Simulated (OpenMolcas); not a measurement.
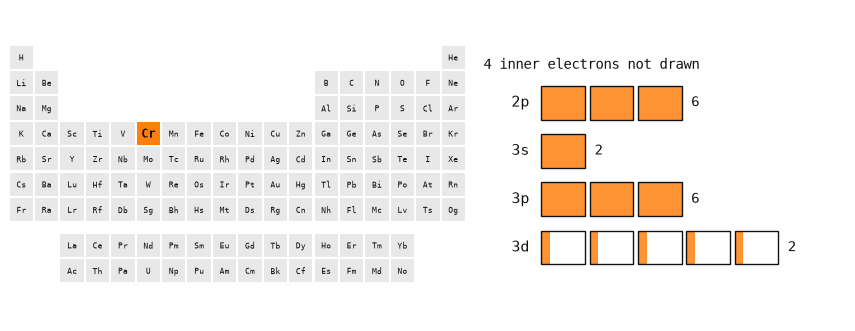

Fig. 1: Left, the place of chromium in the periodic table; right, the outer shells of the leading configuration of the lowest level: a box for each of the 2l + 1 orbitals, shaded by the share of the shell that is filled, with the electron count at the right.

Run report: Cr⁴⁺, multiconfigurational calculation

Cr⁴⁺, among 6 point charges of −2.2 e at 1.73 Å, tetragonal octahedron (D4h), axial distortion 1.18, whose field is part of the energies. Computed at this level: state-averaged CASSCF, active space 2 electrons in the shell 3d, basis ANO-RCC-VDZP, DKH2 scalar Hamiltonian, spin-orbit coupling by RASSI with atomic mean-field integrals (OpenMolcas).

The input:
```
&GATEWAY
Coord
1

Cr 0.0 0.0 0.0
Basis=ANO-RCC-VDZP
Group=XYZ
NoMove
AngMom=0.0 0.0 0.0
AMFI
XField
3 Angstrom 0
1.730000 0.000000 0.000000 -2.200000
0.000000 1.730000 0.000000 -2.200000
0.000000 0.000000 2.041400 -2.200000
&SEWARD
&RASSCF
FileOrb=start.orb
Symmetry=1
Spin=3
nActEl=2 0 0
Inactive=3 6
Ras2=5 0
CIRoot=10 10 1
SDav=10
CIMx=300
Iter=120 100
PrWF=0.3
OrbListing=Nothing
MaxOrb=0
>>> COPY $Project.JobIph JOB001
&RASSCF
FileOrb=start.orb
Symmetry=1
Spin=1
nActEl=2 0 0
Inactive=3 6
Ras2=5 0
CIRoot=15 15 1
SDav=15
CIMx=300
Iter=120 100
PrWF=0.3
OrbListing=Nothing
MaxOrb=0
>>> COPY $Project.JobIph JOB002
&RASSI
NrOfJobIphs=2 10 15
1 2 3 4 5 6 7 8 9 10
1 2 3 4 5 6 7 8 9 10 11 12 13 14 15
IphNames
JOB001
JOB002
EJob
SpinOrbit
DIPRint=1.0
SOCoupling=1000.0
Subsets=2
Property=9
'ANGMOM' 1 'ANGMOM' 2 'ANGMOM' 3 'MLTPL  1' 1 'MLTPL  1' 2 'MLTPL  1' 3
'AMFI' 1 'AMFI' 2 'AMFI' 3
SOProperty=3
'ANGMOM' 1 'ANGMOM' 2 'ANGMOM' 3
```

The file start.orb holds starting orbitals from an earlier step. A driver script formed the levels outside the program, from RASSI's spin-orbit matrix and the active-space energies, averaged over the components of each term or state.

Launched with:
```bash
OMP_NUM_THREADS=1 MOLCAS_MEM=1689 MOLCAS_PROJECT=a pymolcas a.inp > a.log  # once for each step of the input, in one work folder
```

Output (extracts):
```
--- SEWARD ---
Basis set label: CR.ANO-RCC...5S4P2D1F.

      Electronic valence basis set:
      ------------------
      Associated Effective Charge  24.000000 au
      Associated Actual Charge     24.000000 au
      Nuclear Model: Point charge

      Shell  nPrim  nBasis  Cartesian Spherical Contaminant
         s      21       5        X
         p      15       4        X
         d      10       2                 X
         f       6       1                 X
                  Relativistic Douglas-Kroll-Hess integrals:
                    - DKH order of Hamiltonian: 2
                    - DKH order of Properties : 0
                  Atomic mean-field integrals
--- RASSCF ---
Wave function specifications:
      -----------------------------

      Number of closed shell electrons          18
      Number of electrons in active shells       2
      Max number of holes in RAS1 space          0
      Max nr of electrons in RAS3 space          0
      Number of inactive orbitals                9
      Number of active orbitals                  5
      Number of secondary orbitals              20
      Spin quantum number                      1.0
      State symmetry                             1
Orbital specifications:
      -----------------------

      Symmetry species                           1   2
                                                ag  au
      Frozen orbitals                            0   0
      Inactive orbitals                          3   6
      Active orbitals                            5   0
      RAS1 orbitals                              0   0
      RAS2 orbitals                              5   0
      RAS3 orbitals                              0   0
      Secondary orbitals                         7  13
      Deleted orbitals                           0   0
      Number of basis functions                 15  19
      Number of CSFs                            10
      Number of root(s) required                10
      Iter CI   SX   CI       RASSCF       Energy    max ROT     max BLB   max BLB  Level Ln srch  Step   QN
          iter iter root      energy       change     param      element    value   shift minimum  type update
 Nr of preliminary CI iterations:   1
      Total energies have been shifted. Add                -1000.00 au
        1   1    7    0   -60.87485964    0.00E+00  -3.09E-01*   4  10 2 -6.10E-01*  0.03   0.00    SX    NO
        2   1    7    0   -61.29413284   -4.19E-01*  3.19E-02    6  12 2  1.80E-01*  0.29   0.00    SX    NO
        3   1    6    0   -61.30595191   -1.18E-02* -1.62E-02    4  10 2 -1.68E-02*  0.23   0.00    SX    NO
        4   1    6    0   -61.30653487   -5.83E-04* -4.31E-03    6  12 2  9.21E-03*  0.25   0.00    SX    NO
        5   1    6    0   -61.30657796   -4.31E-05*  1.66E-03    4  10 2 -1.88E-03*  0.24   0.78    QN   YES
        6   1    5    0   -61.30658192   -3.96E-06*  2.98E-04    6   9 1 -5.76E-05   0.24   1.00    QN   YES
        7   1    5    0   -61.30658194   -1.78E-08* -8.32E-05    6  12 2  4.63E-05   0.24   0.74    QN   YES
        8   1    3    0   -61.30658194   -3.14E-09  -1.04E-06    6  12 2  5.55E-06   0.24   1.02    QN   YES
      Convergence after  8 iterations
        9   1    3    0   -61.30658194   -8.87E-12  -1.04E-06    6  12 2  6.72E-07   0.24   1.02    QN   YES
      Natural orbitals and occupation numbers for root  1
      sym 1:   0.064652   0.935348  -0.000000   0.935348   0.064652
      Natural orbitals and occupation numbers for root  2
      sym 1:   0.720492   0.720492   0.279508   0.279508   0.000000
      Natural orbitals and occupation numbers for root  3
      sym 1:   0.720492   0.279508   0.279508   0.720492  -0.000000
::    RASSCF root number  1 Total energy:  -1061.35786803
::    RASSCF root number  2 Total energy:  -1061.34810104
::    RASSCF root number  3 Total energy:  -1061.34810104
::    RASSCF root number  4 Total energy:  -1061.33260880
::    RASSCF root number  5 Total energy:  -1061.32569108
::    RASSCF root number  6 Total energy:  -1061.32569108
::    RASSCF root number  7 Total energy:  -1061.30152936
::    RASSCF root number  8 Total energy:  -1061.25439618
::    RASSCF root number  9 Total energy:  -1061.25439618
::    RASSCF root number 10 Total energy:  -1061.21743665
--- RASSCF ---
Wave function specifications:
      -----------------------------

      Number of closed shell electrons          18
      Number of electrons in active shells       2
      Max number of holes in RAS1 space          0
      Max nr of electrons in RAS3 space          0
      Number of inactive orbitals                9
      Number of active orbitals                  5
      Number of secondary orbitals              20
      Spin quantum number                      0.0
      State symmetry                             1
Orbital specifications:
      -----------------------

      Symmetry species                           1   2
                                                ag  au
      Frozen orbitals                            0   0
      Inactive orbitals                          3   6
      Active orbitals                            5   0
      RAS1 orbitals                              0   0
      RAS2 orbitals                              5   0
      RAS3 orbitals                              0   0
      Secondary orbitals                         7  13
      Deleted orbitals                           0   0
      Number of basis functions                 15  19
      Number of CSFs                            15
      Number of root(s) required                15
      Iter CI   SX   CI       RASSCF       Energy    max ROT     max BLB   max BLB  Level Ln srch  Step   QN
          iter iter root      energy       change     param      element    value   shift minimum  type update
 Nr of preliminary CI iterations:   1
      Total energies have been shifted. Add                -1000.00 au
        1   1    5    0   -61.22199535    0.00E+00  -1.50E-02    8  15 1 -7.93E-03*  0.24   0.00    SX    NO
        2   1    6    0   -61.22262879   -6.33E-04* -1.63E-03    4  12 2 -8.05E-03*  0.22   0.00    SX    NO
        3   1    5    0   -61.22265776   -2.90E-05*  7.85E-04    4  12 2  1.15E-03*  0.23   0.00    SX    NO
        4   1    5    0   -61.22265971   -1.95E-06* -2.75E-04    4  12 2 -4.89E-04*  0.22   0.00    SX    NO
        5   1    5    0   -61.22265986   -1.53E-07* -8.01E-05    4  12 2  1.18E-04*  0.22   0.78    QN   YES
        6   1    3    0   -61.22265988   -1.41E-08* -4.06E-06    3  10 1 -3.04E-06   0.22   1.00    QN   YES
        7   1    3    0   -61.22265988   -1.68E-11  -1.16E-06    3  10 1 -8.92E-07   0.22   0.98    QN   YES
      Convergence after  7 iterations
        8   1    3    0   -61.22265988   -1.82E-12  -1.16E-06    3  10 1  6.61E-08   0.22   0.98    QN   YES
      Natural orbitals and occupation numbers for root  1
      sym 1:   0.181544   0.818456   0.181544   0.818456  -0.000000
      Natural orbitals and occupation numbers for root  2
      sym 1:   0.000000   0.930844   0.069156   0.930844   0.069156
      Natural orbitals and occupation numbers for root  3
      sym 1:   0.821621   0.178379   0.000000   0.821621   0.178379
::    RASSCF root number  1 Total energy:  -1061.28140333
::    RASSCF root number  2 Total energy:  -1061.27772215
::    RASSCF root number  3 Total energy:  -1061.26890400
::    RASSCF root number  4 Total energy:  -1061.26890400
::    RASSCF root number  5 Total energy:  -1061.25886280
::    RASSCF root number  6 Total energy:  -1061.23895990
::    RASSCF root number  7 Total energy:  -1061.23895990
::    RASSCF root number  8 Total energy:  -1061.23814158
::    RASSCF root number  9 Total energy:  -1061.23257905
::    RASSCF root number 10 Total energy:  -1061.21186218
::    RASSCF root number 11 Total energy:  -1061.21186218
::    RASSCF root number 12 Total energy:  -1061.20278129
::    RASSCF root number 13 Total energy:  -1061.18300781
::    RASSCF root number 14 Total energy:  -1061.18120502
::    RASSCF root number 15 Total energy:  -1061.04474301
--- RASSI ---
SPIN-FREE ENERGIES:
  (Shifted by EMIN (a.u.) =      -1061.3578680326)

 SF State       Relative EMIN(au)   Rel lowest level(eV)    D:o, cm**(-1)      L_eff

     1             0.0000000000        0.0000000000              0.0000         2.9
     2             0.0097669948        0.2657734666           2143.6076         3.0
     3             0.0097669948        0.2657734666           2143.6076         3.0
     4             0.0252592351        0.6873388016           5543.7613         3.0
     5             0.0321769503        0.8755794219           7062.0243         2.9
     6             0.0321769503        0.8755794219           7062.0243         2.9
     7             0.0563386709        1.5330533340          12364.9090         3.0
    11             0.0764647035        2.0807105800          16782.0626         2.4
    12             0.0801458819        2.1808805474          17589.9879         2.8
    13             0.0889640286        2.4208345439          19525.3474         2.3
    14             0.0889640286        2.4208345439          19525.3474         2.3
    15             0.0990052376        2.6940697615          21729.1380         2.4
     8             0.1034718505        2.8156124890          22709.4462         1.1
     9             0.1034718505        2.8156124890          22709.4462         1.1
    16             0.1189081361        3.2356552200          26097.3193         4.0
    17             0.1189081361        3.2356552200          26097.3193         4.0
    18             0.1197264546        3.2579227994          26276.9195         3.9
    19             0.1252889855        3.4092869762          27497.7539         3.7
    10             0.1404313838        3.8213326266          30821.1262         1.1
    20             0.1460058561        3.9730217434          32044.5814         3.8
    21             0.1460058561        3.9730217434          32044.5814         3.8
    22             0.1550867463        4.2201253541          34037.6065         3.5
    23             0.1748602202        4.7581889915          38377.3824         4.0
    24             0.1766630166        4.8072455810          38773.0505         3.8
    25             0.3131250188        8.5205658289          68722.9981         0.7
     Dipole printing threshold changed to   1.00000000E+00
Eigenvalues of complex Hamiltonian:
   -----------------------------------
  (Shifted by EMIN (a.u.) =      -1061.3578680326)

 SO State       Relative EMIN(au)   Rel lowest level(eV)    D:o, cm**(-1)     J-value

     1            -0.0005569156        0.0000000000              0.0000         2.8
     2            -0.0002889886        0.0072906666             58.8032         2.9
     3            -0.0002889886        0.0072906666             58.8032         2.9
     4             0.0091132113        0.2631375581           2122.3475         2.3
     5             0.0094418685        0.2720807755           2194.4794         2.5
     6             0.0098166342        0.2822786713           2276.7310         2.8
     7             0.0098166342        0.2822786713           2276.7310         2.8
     8             0.0098900103        0.2842753370           2292.8352         2.7
     9             0.0103304365        0.2962599441           2389.4976         3.0
    10             0.0253021277        0.7036604145           5675.4040         2.7
    11             0.0253021277        0.7036604145           5675.4040         2.7
    12             0.0255304692        0.7098739038           5725.5192         2.9
    13             0.0307143994        0.8509358305           6863.2603         2.0
    14             0.0310088052        0.8589470214           6927.8749         2.2
    15             0.0321135491        0.8890086336           7170.3382         2.2
    16             0.0321135491        0.8890086336           7170.3382         2.2
    17             0.0335015742        0.9267787207           7474.9745         2.0
    18             0.0335384961        0.9277834169           7483.0779         2.0
    19             0.0564632218        1.5515969820          12514.4736         2.6
    20             0.0564632218        1.5515969820          12514.4736         2.6
    21             0.0564701995        1.5517868550          12516.0051         2.8
    22             0.0765261074        2.0975359109          16917.7680         1.6
    23             0.0800528457        2.1935033505          17691.7977         2.1
    24             0.0888420776        2.4326705332          19620.8111         2.0
    25             0.0888420776        2.4326705332          19620.8111         2.0
    26             0.0985503500        2.6968460847          21751.5306         2.1
    27             0.1027572619        2.8113219878          22674.8410         1.1
    28             0.1031065310        2.8208260857          22751.4967         1.1
    29             0.1036185689        2.8347593474          22863.8761         1.4
    30             0.1036185689        2.8347593474          22863.8761         1.4
    31             0.1042415990        2.8517128581          23000.6154         1.1
    32             0.1043044669        2.8534235827          23014.4133         1.1
    33             0.1189357125        3.2515600583          26225.6005         3.7
    34             0.1189357125        3.2515600583          26225.6005         3.7
    35             0.1197428445        3.2735232382          26402.7455         3.9
    36             0.1253649683        3.4265090205          27636.6591         3.2
    37             0.1404417220        3.8367683878          30945.6240         1.5
    38             0.1404417220        3.8367683878          30945.6240         1.5
    39             0.1405198364        3.8388939895          30962.7681         1.7
    40             0.1460784809        3.9901524107          32182.7496         2.9
    41             0.1460784809        3.9901524107          32182.7496         2.9
Weights of the five most important spin-orbit-free states for each spin-orbit state.

 SO State  Total energy (au)           Spin-free states, spin, and weights
 -------------------------------------------------------------------------------------------------------
    1        -0.000557       1 1.0  0.9544    2 1.0  0.0213    3 1.0  0.0213    6 1.0  0.0013    5 1.0  0.0013
    2        -0.000289       1 1.0  0.9759    2 1.0  0.0218    3 1.0  0.0010    5 1.0  0.0008   13 0.0  0.0002
    3        -0.000289       1 1.0  0.9759    3 1.0  0.0218    2 1.0  0.0010    6 1.0  0.0008   14 0.0  0.0002
    4         0.009113       3 1.0  0.4886    2 1.0  0.4886    4 1.0  0.0177    5 1.0  0.0022    6 1.0  0.0022
    5         0.009442       3 1.0  0.4977    2 1.0  0.4977    5 1.0  0.0022    6 1.0  0.0022    7 1.0  0.0001
    6         0.009817       3 1.0  0.9670    1 1.0  0.0228    4 1.0  0.0098    7 1.0  0.0002   14 0.0  0.0001
    7         0.009817       2 1.0  0.9670    1 1.0  0.0228    4 1.0  0.0098    7 1.0  0.0002   13 0.0  0.0001
    8         0.009890       2 1.0  0.4982    3 1.0  0.4982    6 1.0  0.0018    5 1.0  0.0018   23 0.0  0.0000
    9         0.010330       2 1.0  0.4769    3 1.0  0.4769    1 1.0  0.0437    5 1.0  0.0011    6 1.0  0.0011
   10         0.025302       4 1.0  0.9871    3 1.0  0.0050    2 1.0  0.0050    7 1.0  0.0024   14 0.0  0.0002
   11         0.025302       4 1.0  0.9871    2 1.0  0.0050    3 1.0  0.0050    7 1.0  0.0024   13 0.0  0.0002
   12         0.025530       4 1.0  0.9821    3 1.0  0.0088    2 1.0  0.0088   22 0.0  0.0001    6 1.0  0.0000
```

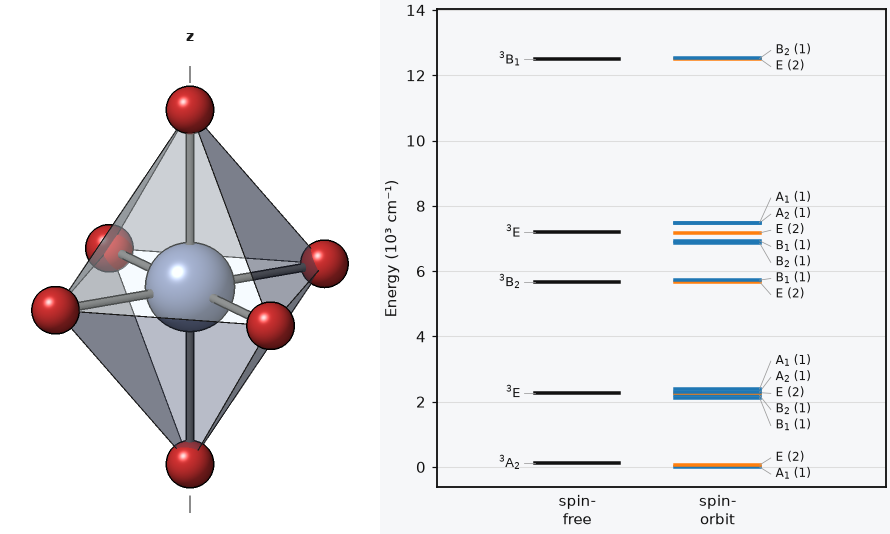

Fig. 2: Cr⁴⁺ (3d²) among 6 point charges of −2.2 e at 1.73 Å, arranged as: tetragonal octahedron (D4h), axial distortion 1.18, with its levels. Labels give the representation in O, Td, D4 or D3 as the site allows (double group for half-integer spin) where it could be assigned and, in brackets, the degeneracy; spin-free states, where drawn, share the zero of the spin-orbit levels. The ground level is A₁, non-degenerate, 100 % from states of spin multiplicity 3. The next level lies at 59 cm⁻¹ (E). The lowest spin-free state is ³A₂, from the free-ion F term; of the same spin there follow at 2,140 cm⁻¹ (³E), 5,540 cm⁻¹ (³B₂) and 7,060 cm⁻¹ (³E) above it.

Summary:

| quantity | value |
| --- | --- |
| outcome | converged |
| energy of the lowest spin-free term | −1061.35787 hartree |
| energy of the lowest spin-orbit level | −1061.35842 hartree |
| largest spread among components of a term | 0.0 cm⁻¹ |
| hardware | 1 thread of Arm Neoverse V2, 112 GiB of memory available, shared host |
| wall time | 4 s |

Notes:

Without dynamic correlation the splittings between terms come out too large, often by 20 to 50 %. To bear in mind: point charges lack covalency, field too small at true ligand charges.
